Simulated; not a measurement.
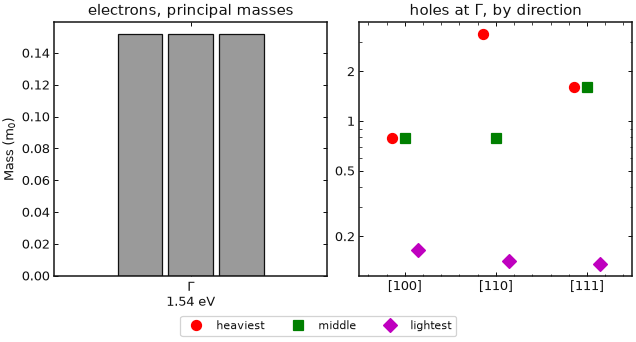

Effective masses at the band extrema of zincblende CdS, space group F-43m (No. 216), 2 atoms in the primitive cell, in a cell relaxed beforehand (cubic a = 5.879 Å), in units of the free-electron mass, from finite differences of the levels. Left, the three principal masses of each conduction valley, with its energy above the valence top; right, the masses of the bands that meet at the valence top.

Method: r2SCAN, built-in PAW set, no spin polarisation, no spin-orbit coupling, 8×8×8 k mesh, 500 eV cutoff.

Q: What are the masses of the lowest valley?

A: It lies at Γ, 1.54 eV above the valence top, and is isotropic with m* = 0.152.

Q: How do the hole masses depend on direction?

A: Along [100] 0.789, 0.789 and 0.165; along [110] 3.37, 0.789 and 0.142; along [111] 1.61, 1.61 and 0.136.

The PAW data sets were made with another functional. LDA, GGA and most meta-GGA functionals understate gaps. The usual form of CdS is wurtzite, though both occur. Without spin-orbit coupling the bands that meet at the top aren't the heavy and light holes of experiment. An understated gap makes light masses too light.

The run behind this (2 atoms in its input) took 6.8 s of wall time on one thread of Intel Xeon 6975P-C (Granite Rapids), with a peak memory of 0.43 GiB. The command was `dft run input.yaml --threads 1 --pin off --max-ram 3072MiB --backend cpu --events-out ev --progress --plain --runs-dir out`. The host was shared, and the program was a development build.
